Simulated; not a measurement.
# GdAs2Os: one candidate of a structure search

The task: take a trial cell of GdAs2Os to zero force and stress.

Program: an electronic-structure code. Level of theory: DFT PBE, scalar-relativistic, plane waves, PAW. These are calculated values, not measurements.

### Step 1. Starting point

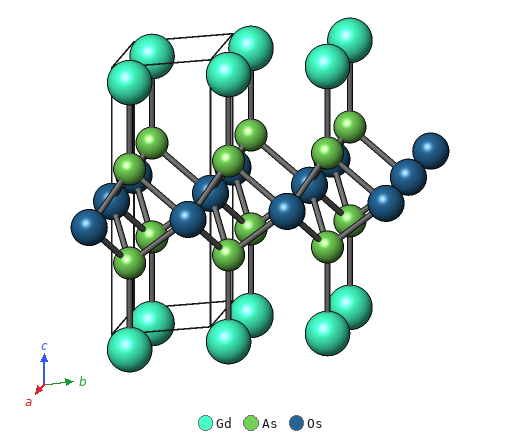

Start, viewed slightly off an axis; gadolinium teal, arsenic green, osmium blue. 2×3×1 cells are drawn. Atoms on the faces are drawn again on the opposite ones.

As a file:

```cif
data_structure
_symmetry_space_group_name_H-M 'P-6m2'
_symmetry_Int_Tables_number 187
_cell_length_a 3.3240
_cell_length_b 3.3240
_cell_length_c 8.8523
_cell_angle_alpha 90.000
_cell_angle_beta 90.000
_cell_angle_gamma 120.000
_cell_volume 84.70
loop_
_atom_site_label
_atom_site_type_symbol
_atom_site_symmetry_multiplicity
_atom_site_Wyckoff_symbol
_atom_site_fract_x
_atom_site_fract_y
_atom_site_fract_z
_atom_site_occupancy
Gd1 Gd 1 e 0.66667 0.33333 0.00000 1
As1 As 2 i 0.66667 0.33333 0.67589 1
Os1 Os 1 b 0.00000 0.00000 0.50000 1
```

Recipe of the guess: species swapped into a database cell of TaInS2 (P-6m2, No. 187), with Os on the Ta sites, Gd on the In sites and As on the S sites. The dimensions are guesses.

### Step 2. Probe: one point on a coarse mesh

input.yaml reads:

```yaml
crystal:
  lattice:
    - [3.32397456, 0.0, 0.0]
    - [-1.66198728, 2.87864641, 0.0]
    - [0.0, 0.0, 8.85230751]
  atoms:
    - { symbol: Gd, position: [0.66666667, 0.33333333, 0.0], spin: 7.0 }
    - { symbol: As, position: [0.66666667, 0.33333333, 0.67589176] }
    - { symbol: As, position: [0.66666667, 0.33333333, 0.32410824] }
    - { symbol: Os, position: [0.0, 0.0, 0.5] }
basis:
  ecutwfc: 420
kpoints:
  mp_grid: { grid: [6, 6, 2] }
hamiltonian:
  xc: pbe
scf:
  occupations: { method: gaussian, width: 0.1 }
  lower_state_search: "off"
output:
  forces: true
  stress: true
  eigenvalues: true
  populations: true
magnetization:
  spin_polarized: true
```

On the command line:

```sh
dft run input.yaml --threads 1 --pin off --max-ram 2048MiB --backend cpu --events-out ev --progress --plain --runs-dir out
```

Log, shortened:

```text
[...]
SCF converged after 25 iterations
Magnetization: 6.8283 μB (35.4141 up, 28.5859 down)
Absolute magnetization: 7.5892 μB (∫|ρ↑−ρ↓|, with the PAW one-centre terms)
Spin contamination: 0.3287 ħ² per cell (⟨S²⟩ above its minimum at these occupations)
Per-site moments (μB) at R_I (Å): [(6.991675952519258, 1.183506145389514), (-0.004683882952939455, 1.0194121051864802), (-0.004683882952938353, 1.0194121051864804), (-0.2913570262454734, 1.0194121051864802)]
Free energy (F): -30428.668889 eV
[...]
E sigma→0 (E₀):  -30428.660352 eV
Entropy (-TS):   -0.017074 eV (-4.268 meV/atom)
Fermi energy:    14.520793 eV
[...]
--- Forces (eV/Å), atoms counted from 1 ---
  atom   1  Gd     0.00000000    -0.00000000     0.00000000
  atom   2  As     0.00000000     0.00000000     0.83558246
  atom   3  As     0.00000000     0.00000000    -0.83558246
  atom   4  Os     0.00000000    -0.00000000     0.00000000
[...]
--- Stress (GPa, compression-positive) ---
        6.030876       0.000000       0.000000
        0.000000       6.030876       0.000000
        0.000000       0.000000      12.014710
  P = ⅓ Tr σ = 8.0255 GPa (80.255 kbar)
--- Band table (eV; the first three rows and the last of 28) ---
[...]
--- Löwdin populations: 4 sites ---
  site symbol       q [e]    m [muB]
     0     Gd     17.9213     7.2055
     1     As     15.1026    -0.0117
     2     As     15.1026    -0.0117
     3     Os     15.6571    -0.3525
  spilling = 0.003381 (of n_electrons = 64.000000)
```

Wall time 11 s (1 thread of AMD EPYC 9R14 (Zen 4), shared host); peak memory 0.45 GiB.

Site by site:

| atom | moment in the atom's sphere (μB) | Löwdin electrons |
| --- | --- | --- |
| Gd1 | 6.99 | 17.92 |
| As2 | 0.00 | 15.10 |
| As3 | 0.00 | 15.10 |
| Os4 | -0.29 | 15.66 |

The Löwdin counts miss 0.22 of the 64 electrons, which the atomic orbitals do not span, so they are no charges.

Read-out: pressure 8.0 GPa, largest force 0.84 eV/Å, gap on this mesh none (metal). A cheap, loose relaxation comes first.

### Step 3. Rough relaxation on the coarse mesh

input.yaml: that of step 2 with these lines changed.

```diff
@@ -26 +26,6 @@
   spin_polarized: true
+relax:
+  adjacent_minimum: "off"
+  f_tol: 0.04
+  max_steps: 70
+  cell: { stress_tol: 0.4 }
```

On the command line:

```sh
dft run input.yaml --threads 1 --pin off --max-ram 2048MiB --backend cpu --events-out ev --progress --plain --runs-dir out
```

Log:

```text
Warning: RAYON_NUM_THREADS=1 ignored (pool sized by the plan → 1); use --threads N
Gd: projections on atomic orbitals take those of the free atom [Kr 4d10] 4f7 5s2 5p6 5d1 6s2, of charge +0.00 (hamiltonian.pseudopotentials.projection_atoms); the dataset's partial waves leave at most 2.5e-4 of an orbital's norm unspanned inside its sphere
Engine: dft, x86_64-unknown-linux-gnu
Pseudopotentials: kind: paw
Pseudopotential: Gd, paw, valence charge 18, recommended cutoff 420 eV (normal), Gd.paw
Pseudopotential: As, paw, valence charge 15, recommended cutoff 420 eV (normal), As.paw
Pseudopotential: Os, paw, valence charge 16, recommended cutoff 420 eV (normal), Os.paw
Functional definition: PBE
  parameter kappa = 0.804
  parameter beta = 0.06672455060314922
  exchange = pbe_x(kappa = kappa, mu = beta*pi^2/3)
  correlation = pbe_c(beta = beta)
Crystal: 4 atoms, lattice volume = 84.704 Å³
Basis set: ecut = 420 eV, 1685 PW (Γ), exchange–correlation on 48×48×120 points (8 copies of the dense FFT grid, shifted against one another)
Bands: 43, of which v1, the nominal top of the filled ones, is band 32 counted from 1 (31 counted from 0)
Symmetry: 12 space group operations
Space group: P-6m2 (ITA 187), of the structure as read, at distance tolerance 4.4e-5 Å
Magnetic group: BNS 187.209 (UNI 1439), of the structure as read, at distance tolerance 4.4e-5 Å
k-points: 14 of 72 (time reversal used)
Non-local potential: Gd, projectors of the file, l = 0: 3, l = 1: 2, l = 2: 2, l = 3: 3
Non-local potential: As, projectors of the file, l = 0: 2, l = 1: 2, l = 2: 3, l = 3: 1
Non-local potential: Os, projectors of the file, l = 0: 3, l = 1: 2, l = 2: 2, l = 3: 1
PAW form: soft (Blöchl's): semilocal exchange-correlation on the pseudo side does not see the compensation charge
PAW one-centre angular grid: Gd, 590 points (default); XC on 64 Gauss nodes
PAW one-centre angular grid: As, 590 points (default); XC on 64 Gauss nodes
PAW one-centre angular grid: Os, 590 points (default); XC on 64 Gauss nodes
Initial density: superposition of atomic densities (chi_scale 0.1, normalization cell, long waves kept (reshape's long-wave potential 0.67 eV rms))
Starting moments: Σ|m| = 7 μB on 1 of 4 sites
Initial wavefunctions: pseudopotential atomic-orbital guess
Functional: x = pbe(κ = 0.804, μ = 0.2195149727645171), c = pbe(β = 0.06672455060314922)
SCF iter   1: F=—  HF=-30476.521482 eV  |F-HF|=—  |Δ(HF+E_count)|=         —  Δρ=5.21e-1 (↑2.01e-1 ↓5.21e-1)  dr2=1.58e3  dr2_m=2.45e1  M=1.877 μB ∫|m|=1.909 μB  β_m=0.02  ethr=3.10e-3  ⟨swp⟩=6.0  Hψ=4076  notcnv=0
Mixer restart at iter 1: flushing history
preconditioner: auto → Kerker (q_TF=auto, 2.604 Å⁻¹)  [metal: Δε(μ)=0.029 eV  Ē_g=7.809 eV  σ=0.100 eV  W_gap=0.16  n_scr=36 (ndim 8)  ℏωp=21.3 eV  f_vac=0.000  D(μ)=3.45/eV (n_scr^D=36)]
spin=Collinear: Kerker preconditioning applied to the charge; magnetization (m = ρ↑ − ρ↓) channel mixes plain (no charge-response kernel on spin).
SCF iter   2: F=—  HF=-30461.298305 eV  |F-HF|=—  |Δ(HF+E_count)|=    1.52e1  Δρ=4.93e-1 (↑1.90e-1 ↓4.93e-1)  dr2=1.46e3  dr2_m=2.24e1  M=1.680 μB ∫|m|=1.761 μB  β_m=0.03  ethr=3.10e-3  ⟨swp⟩=2.1  Hψ=2050  notcnv=0  defer=103
Mixer restart at iter 2: flushing history
SCF iter   3: F=—  HF=-30448.320607 eV  |F-HF|=—  |Δ(HF+E_count)|=    1.30e1  Δρ=3.73e-1 (↑1.75e-1 ↓3.73e-1)  dr2=1.12e3  dr2_m=1.06e1  M=2.630 μB ∫|m|=2.668 μB  β_m=0.03  ethr=3.10e-3  ⟨swp⟩=2.6  Hψ=2007  notcnv=0  defer=107
Mixer restart at iter 3: flushing history
SCF iter   4: F=—  HF=-30440.995897 eV  |F-HF|=—  |Δ(HF+E_count)|=    7.32e0  Δρ=1.48e-1 (↑1.48e-1 ↓1.32e-1)  dr2=3.45e2  dr2_m=8.47e0  M=6.749 μB ∫|m|=6.799 μB  β_m=0.89  ethr=3.10e-3  ⟨swp⟩=2.8  Hψ=1954  notcnv=0  defer=103
Mixer restart at iter 4: flushing history
SCF iter   5: F=—  HF=-30431.906268 eV  |F-HF|=—  |Δ(HF+E_count)|=    9.09e0  Δρ=1.35e-1 (↑4.92e-2 ↓1.35e-1)  dr2=4.35e1  dr2_m=4.90e0  M=7.369 μB ∫|m|=7.450 μB  β_m=0.31  ethr=3.10e-3  ⟨swp⟩=3.5  Hψ=2722  notcnv=0  defer=67
Mixer restart at iter 5: flushing history
SCF iter   6: F=—  HF=-30429.782115 eV  |F-HF|=—  |Δ(HF+E_count)|=    2.12e0  Δρ=1.02e-1 (↑4.61e-2 ↓1.02e-1)  dr2=3.97e1  dr2_m=3.05e0  M=7.383 μB ∫|m|=7.467 μB  β_m=0.63  ethr=3.10e-3  ⟨swp⟩=2.6  Hψ=2004  notcnv=0  defer=77
Mixer restart at iter 6: flushing history
SCF iter   7: F=—  HF=-30427.815229 eV  |F-HF|=—  |Δ(HF+E_count)|=    1.97e0  Δρ=3.39e-2 (↑2.91e-2 ↓3.39e-2)  dr2=3.44e1  dr2_m=1.54e-1  M=6.888 μB ∫|m|=6.964 μB  β_m=1.00  ethr=3.10e-3  ⟨swp⟩=3.4  Hψ=2002  notcnv=0  defer=77
SCF iter   8: F=—  HF=-30427.925591 eV  |F-HF|=—  |Δ(HF+E_count)|=   1.10e-1  Δρ=5.01e-2 (↑2.30e-2 ↓5.01e-2)  dr2=8.20e0  dr2_m=2.96e-1  M=7.180 μB ∫|m|=7.312 μB  β_m=0.78  ethr=3.10e-3  ⟨swp⟩=3.2  Hψ=1745  notcnv=0  defer=61
Mixer restart at iter 8: flushing history
SCF iter   9: F=—  HF=-30427.774943 eV  |F-HF|=—  |Δ(HF+E_count)|=   1.51e-1  Δρ=2.06e-2 (↑1.64e-2 ↓2.06e-2)  dr2=7.13e0  dr2_m=1.27e-2  M=7.083 μB ∫|m|=7.166 μB  β_m=1.00  ethr=3.10e-3  ⟨swp⟩=2.6  Hψ=2013  notcnv=0  defer=78
SCF iter  10: F=—  HF=-30428.247742 eV  |F-HF|=—  |Δ(HF+E_count)|=   4.73e-1  Δρ=1.34e-2 (↑1.31e-2 ↓1.34e-2)  dr2=4.91e0  dr2_m=3.43e-4  M=6.974 μB ∫|m|=7.061 μB  β_m=0.30  ethr=3.10e-3  ⟨swp⟩=2.0  Hψ=1441  notcnv=0  defer=78
Mixer restart at iter 10: flushing history
spin-set hold released at iteration 10 (site moments contracting): the magnetisation degrees of freedom join the quasi-Newton model from the next iteration; the mixer history was flushed
SCF iter  11: F=—  HF=-30428.510737 eV  |F-HF|=—  |Δ(HF+E_count)|=   2.63e-1  Δρ=1.46e-2 (↑1.08e-2 ↓1.46e-2)  dr2=2.53e0  dr2_m=7.38e-3  M=7.030 μB ∫|m|=7.141 μB  β_m=0.65  ethr=3.10e-3  ⟨swp⟩=1.6  Hψ=1354  notcnv=0  defer=70
SCF iter  12: F=—  HF=-30429.457840 eV  |F-HF|=—  |Δ(HF+E_count)|=   9.47e-1  Δρ=1.31e-1 (↑1.61e-2 ↓1.31e-1)  dr2=2.44e1  dr2_m=2.92e0  M=6.123 μB ∫|m|=6.127 μB  β_m=0.38  ethr=3.10e-3  ⟨swp⟩=3.0  Hψ=2368  notcnv=0  defer=68  recentre
SCF iter  13: F=—  HF=-30428.699970 eV  |F-HF|=—  |Δ(HF+E_count)|=   7.58e-1  Δρ=1.06e-2 (↑4.51e-3 ↓1.06e-2)  dr2=1.66e-1  dr2_m=1.84e-2  M=7.166 μB ∫|m|=7.266 μB  β_m=0.57  ethr=3.10e-3  ⟨swp⟩=2.9  Hψ=2007  notcnv=0  defer=60
SCF iter  14: F=—  HF=-30428.681517 eV  |F-HF|=—  |Δ(HF+E_count)|=   1.85e-2  Δρ=6.69e-3 (↑2.37e-3 ↓6.69e-3)  dr2=9.26e-2  dr2_m=6.27e-3  M=7.112 μB ∫|m|=7.249 μB  β_m=0.61  ethr=2.60e-4  ⟨swp⟩=1.9  Hψ=1563  notcnv=0  defer=58
SCF iter  15: F=—  HF=-30428.666943 eV  |F-HF|=—  |Δ(HF+E_count)|=   1.46e-2  Δρ=3.64e-3 (↑1.46e-3 ↓3.64e-3)  dr2=1.63e-2  dr2_m=3.06e-3  M=7.141 μB ∫|m|=7.270 μB  β_m=0.81  ethr=1.45e-4  ⟨swp⟩=2.1  Hψ=1397  notcnv=0  defer=58
SCF iter  16: F=—  HF=-30428.664305 eV  |F-HF|=—  |Δ(HF+E_count)|=   2.64e-3  Δρ=9.02e-4 (↑7.56e-4 ↓9.02e-4)  dr2=2.90e-3  dr2_m=2.16e-4  M=7.111 μB ∫|m|=7.282 μB  β_m=0.90  ethr=2.54e-5  ⟨swp⟩=2.0  Hψ=2136  notcnv=0  defer=58
SCF iter  17: F=—  HF=-30428.665306 eV  |F-HF|=—  |Δ(HF+E_count)|=   1.00e-3  Δρ=1.55e-3 (↑1.30e-3 ↓1.55e-3)  dr2=1.76e-2  dr2_m=6.07e-4  M=7.065 μB ∫|m|=7.292 μB  β_m=0.80  ethr=4.54e-6  ⟨swp⟩=2.0  Hψ=1973  notcnv=0  defer=58  recentre
SCF iter  18: F=—  HF=-30428.665401 eV  |F-HF|=—  |Δ(HF+E_count)|=   9.51e-5  Δρ=1.83e-3 (↑7.92e-4 ↓1.83e-3)  dr2=3.03e-3  dr2_m=9.34e-4  M=7.051 μB ∫|m|=7.334 μB  β_m=0.90  ethr=4.54e-6  ⟨swp⟩=1.6  Hψ=1235  notcnv=0  defer=58
SCF iter  19: F=—  HF=-30428.667796 eV  |F-HF|=—  |Δ(HF+E_count)|=   2.40e-3  Δρ=1.33e-3 (↑5.30e-4 ↓1.33e-3)  dr2=3.95e-3  dr2_m=5.25e-4  M=6.925 μB ∫|m|=7.502 μB  β_m=0.88  ethr=4.54e-6  ⟨swp⟩=2.0  Hψ=2153  notcnv=0  defer=58
SCF iter  20: F=—  HF=-30428.669243 eV  |F-HF|=—  |Δ(HF+E_count)|=   1.45e-3  Δρ=4.86e-4 (↑4.86e-4 ↓3.71e-4)  dr2=4.48e-4  dr2_m=5.20e-5  M=6.840 μB ∫|m|=7.569 μB  β_m=0.75  ethr=4.54e-6  ⟨swp⟩=2.0  Hψ=2127  notcnv=0  defer=58
SCF iter  21: F=—  HF=-30428.668749 eV  |F-HF|=—  |Δ(HF+E_count)|=   4.94e-4  Δρ=4.75e-4 (↑4.75e-4 ↓3.40e-4)  dr2=4.55e-4  dr2_m=1.17e-4  M=6.819 μB ∫|m|=7.609 μB  β_m=0.79  ethr=7.01e-7  ⟨swp⟩=2.0  Hψ=2173  notcnv=0  defer=58
SCF iter  22: F=—  HF=-30428.668714 eV  |F-HF|=—  |Δ(HF+E_count)|=   3.45e-5  Δρ=3.36e-4 (↑3.35e-4 ↓3.36e-4)  dr2=8.89e-6  dr2_m=8.58e-5  M=6.847 μB ∫|m|=7.564 μB  β_m=0.76  ethr=7.01e-7  ⟨swp⟩=2.0  Hψ=2070  notcnv=0  defer=58
SCF iter  23: F=—  HF=-30428.668851 eV  |F-HF|=—  |Δ(HF+E_count)|=   1.37e-4  Δρ=1.77e-4 (↑1.77e-4 ↓1.63e-4)  dr2=2.94e-6  dr2_m=2.20e-5  M=6.836 μB ∫|m|=7.577 μB  β_m=0.88  ethr=1.39e-8  ⟨swp⟩=2.8  Hψ=2137  notcnv=0  defer=60
SCF iter  24: F=—  HF=-30428.668887 eV  |F-HF|=—  |Δ(HF+E_count)|=   3.51e-5  Δρ=4.09e-5 (↑3.75e-5 ↓4.09e-5)  dr2=2.28e-7  dr2_m=1.16e-6  M=6.830 μB ∫|m|=7.586 μB  β_m=0.94  ethr=4.59e-9  ⟨swp⟩=3.0  Hψ=2300  notcnv=0  defer=60
SCF iter  25: F=-30428.668889 eV  HF=-30428.668889 eV  |F-HF|=1.33e-7  |Δ(HF+E_count)|=   2.60e-6  Δρ=1.10e-5 (↑9.43e-6 ↓1.10e-5)  dr2=4.24e-8  dr2_m=7.60e-8  M=6.828 μB ∫|m|=7.589 μB  ethr=1.56e-10  ⟨swp⟩=12.5  Hψ=6858  notcnv=0
SCF 1 converged in 25 iterations: F = -30428.668889 eV  dr2 = 4.24e-8
relax step   1: F+E_penalty+E_count = -30428.66888925 eV  Δ(F+E_penalty+E_count) = +0.000e0 eV  max|allowed force component| = 8.356e-1 eV/Å  Δτ_max = 0.0000 Å  P = +8.025 GPa  Ω = 84.704 Å³  (25 SCF iters, dr2 threshold 1.00e-7 eV, accepted)
[... 20 lines left out ...]
relax step   2: F+E_penalty+E_count = -30428.79069739 eV  Δ(F+E_penalty+E_count) = -1.218e-1 eV  max|allowed force component| = 3.593e-1 eV/Å  Δτ_max = 0.0024 Å  P = -2.983 GPa  Ω = 92.613 Å³  energy of the carried Pulay correction = -1.827e-3 eV  (12 SCF iters, dr2 threshold 4.00e-7 eV, accepted)
[... 20 lines left out ...]
relax step   3: F+E_penalty+E_count = -30428.81765408 eV  Δ(F+E_penalty+E_count) = -2.696e-2 eV  max|allowed force component| = 9.443e-3 eV/Å  Δτ_max = 0.0001 Å  P = -0.371 GPa  Ω = 90.118 Å³  energy of the carried Pulay correction = -1.269e-3 eV  (12 SCF iters, dr2 threshold 4.00e-7 eV, accepted)
[... 14 lines left out ...]
relax step   4: F+E_penalty+E_count = -30428.81911312 eV  Δ(F+E_penalty+E_count) = -1.459e-3 eV  max|allowed force component| = 9.699e-3 eV/Å  Δτ_max = 0.0000 Å  P = -0.358 GPa  Ω = 90.118 Å³  stress off target by 3.65e-1 GPa  SCF on the basis re-selected at this cell (its energy is not comparable with the rows above)  (8 SCF iters)
basis re-selected at this cell: Δ(F+E_penalty+E_count) = -1.459e-3 eV, ΔP = +0.012 GPa vs the last step (what re-selecting the basis moved, of the pressure what is left beyond the Pulay correction that the steps carried, after the strain that the cell walked since its last selection, with what the two solves' SCF thresholds leave and, on support functions, any second-order correction that the steps lacked; it is no measure of the basis error at this ecutwfc). The dense FFT grid was sized anew with the basis: this SCF ran on 24×24×64 points, the steps before it on 24×24×60, so part of this shift can come from that change (see relax.cell in the input reference). This SCF's stress stands 3.65e-1 GPa from its target on what of the cell is left free (relax.cell.stress_tol is 4.00e-1 GPa) and its largest allowed force component is 9.70e-3 eV/Å (relax.f_tol is 4.00e-2 eV/Å): within both
SCF converged after 8 iterations
Magnetization: 6.8135 μB (35.4068 up, 28.5932 down)
Absolute magnetization: 7.5133 μB (∫|ρ↑−ρ↓|, with the PAW one-centre terms)
Spin contamination: 0.2874 ħ² per cell (⟨S²⟩ above its minimum at these occupations)
Per-site moments (μB) at R_I (Å): [(6.991677655958935, 1.2287613970553486), (-0.004092631672933858, 1.043322154038979), (-0.0040926316729335424, 1.043322154038979), (-0.2744366108910865, 1.043322154038979)]
Free energy (F): -30428.819113 eV
Harris-Foulkes:  -30428.819113 eV  (|F-HF|=3.38e-10)
Internal energy: -30428.804510 eV  (E = F + TS)
E sigma→0 (E₀):  -30428.811812 eV
Entropy (-TS):   -0.014603 eV (-3.651 meV/atom)
Fermi energy:    13.463263 eV
--- Per-component energies (eV) ---
  E_band       = -644.927004
  E_kinetic    = 1173.015272
  E_local      = -7537.485541  (includes V_loc(G=0)·N_el)
  E_nonlocal   = -1052.500024
  E_hartree    = 3658.878224
  E_xc         = -657.912444
  E_vxc        = -694.888036  (∫ρ·V_xc dr)
  E_paw        = -19132.561460  (= ΣΔE_a)
  E_vpaw       = 149.174275  (= ΣTr[D̂ρ^β])
  E_aug_tail   = -0.000060  (compensation charges beyond the density's cutoff)
  E_ewald      = -6880.238476
  E_smearing   = -0.014603  (= −TS)
  E_closure    = -0.000000  (closes the sum)
  Σ components = -30428.819113   (vs F -30428.819113, Δ=0.00e0)
--- Forces (eV/Å), atoms counted from 1 ---
  atom   1  Gd     0.00000000     0.00000000     0.00000000
  atom   2  As     0.00000000    -0.00000000    -0.00969928
  atom   3  As     0.00000000    -0.00000000     0.00969928
  atom   4  Os    -0.00000000     0.00000000     0.00000000
  max |Σ_I F_I| component: 7.40e-17 eV/Å
--- Stress (GPa, compression-positive) ---
       -0.355256       0.000000       0.000000
        0.000000      -0.355256       0.000000
        0.000000       0.000000      -0.364563
  P = ⅓ Tr σ = -0.3584 GPa (-3.584 kbar)
--- Band table (eV; the first three rows and the last of 28) ---
  k-point 0 ↑: bands = ["-72.7346", "-32.1646", "-32.1646", "-32.1556", "-31.6539", "-22.3896", "-22.3896", "-22.3870", "-22.3870", "-22.3225", "-22.3225", "-22.3220", "-22.3220", "-22.3081", "-22.2991", "-9.1602", "-8.5787", "-8.5787", "-0.0276", "1.7161", "6.8438", "8.7449", "8.8530", "8.8649", "8.8649", "8.9425", "8.9425", "9.0055", "10.1663", "10.1663", "10.2967", "11.1130", "11.1130", "11.5149", "11.8010", "15.3563", "15.3563", "16.4197", "16.4197", "17.0406", "17.0406", "17.1293", "18.4516"]
[... 3 lines left out ...]
--- Relaxed structure (3 steps of the walk, 3 accepted, 1 SCFs on fresh bases) ---
  F+E_penalty+E_count = -30428.81911312 eV   max|allowed force component| = 9.699e-3 eV/Å   (the final SCF, on the basis selected at the relaxed cell)
  cell:  # Å, volume = 90.1184 Å³
    - [3.363361519043376, 0.0, 0.0]
    - [-1.681680759521688, 2.9127565176025825, 0.0]
    - [0.0, 0.0, 9.198897471776085]
  atoms:
    - { symbol: Gd, position: [0.6666666666666665, 0.33333333333333337, -1.2247678599740649e-20] }
    - { symbol: As, position: [0.6666666666666665, 0.33333333333333337, 0.6761768986824211] }
    - { symbol: As, position: [0.6666666666666665, 0.33333333333333337, 0.3238231013175787] }
    - { symbol: Os, position: [-4.6259292830578285e-17, 9.251858400679531e-18, 0.49999999999999994] }
--- Löwdin populations: 4 sites ---
  site symbol       q [e]    m [muB]
     0     Gd     17.8875     7.1611
     1     As     15.1361    -0.0115
     2     As     15.1361    -0.0115
     3     Os     15.6270    -0.3238
  spilling = 0.003335 (of n_electrons = 64.000000)
```

Wall time 30 s (1 thread of AMD EPYC 9R14 (Zen 4), shared host); peak memory 0.49 GiB.

The steps of the relaxation:

| step | energy from step 1 (eV/cell) | largest force component (eV/Å) | pressure (GPa) | volume (Å³) |
| --- | --- | --- | --- | --- |
| 1 | 0.0000 | 0.8356 | 8.03 | 84.70 |
| 2 | -0.1218 | 0.3593 | -2.98 | 92.61 |
| 3 | -0.1488 | 0.0094 | -0.37 | 90.12 |
| 4 | -0.1502 | 0.0097 | -0.36 | 90.12 |

Step 1 is the start. Step 4 repeats the geometry before it on a plane-wave basis chosen anew for that cell, so its energy need not be comparable with the rows above.

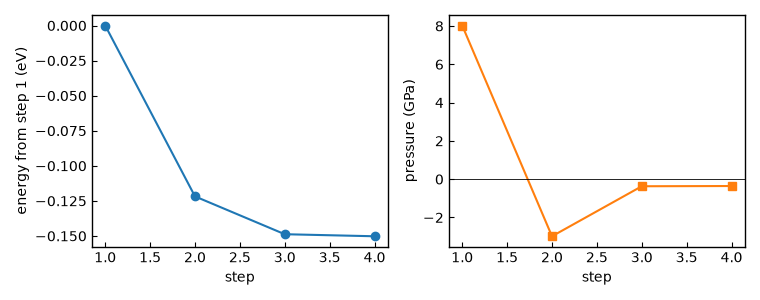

Energy and pressure along the relaxation.

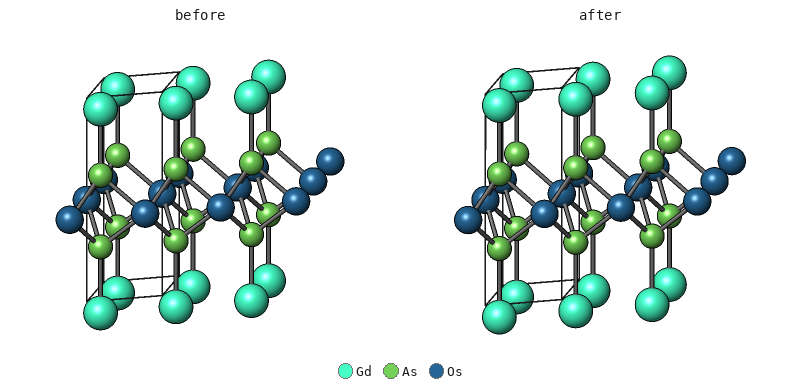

Before and after, at one scale.

|  | before | after | change |
| --- | --- | --- | --- |
| a (Å) | 3.324 | 3.363 | +1.2 % |
| b (Å) | 3.324 | 3.363 | +1.2 % |
| c (Å) | 8.852 | 9.199 | +3.9 % |
| volume (Å³/atom) | 21.18 | 22.53 | +6.4 % |
| shortest distance (Å) | 2.471 | 2.529 | +2.3 % |
| space group (0.01 Å) | P-6m2 | P-6m2 | same |

The run keeps the 12 symmetry operations of the start, so it could not have lowered the symmetry.

By site:

| atom | moment in the atom's sphere (μB) | Löwdin electrons |
| --- | --- | --- |
| Gd1 | 6.99 | 17.89 |
| As2 | 0.00 | 15.14 |
| As3 | 0.00 | 15.14 |
| Os4 | -0.27 | 15.63 |

The Löwdin counts miss 0.21 of the 64 electrons, which the atomic orbitals do not span, so they are no charges.

[end of part 1 of 2]
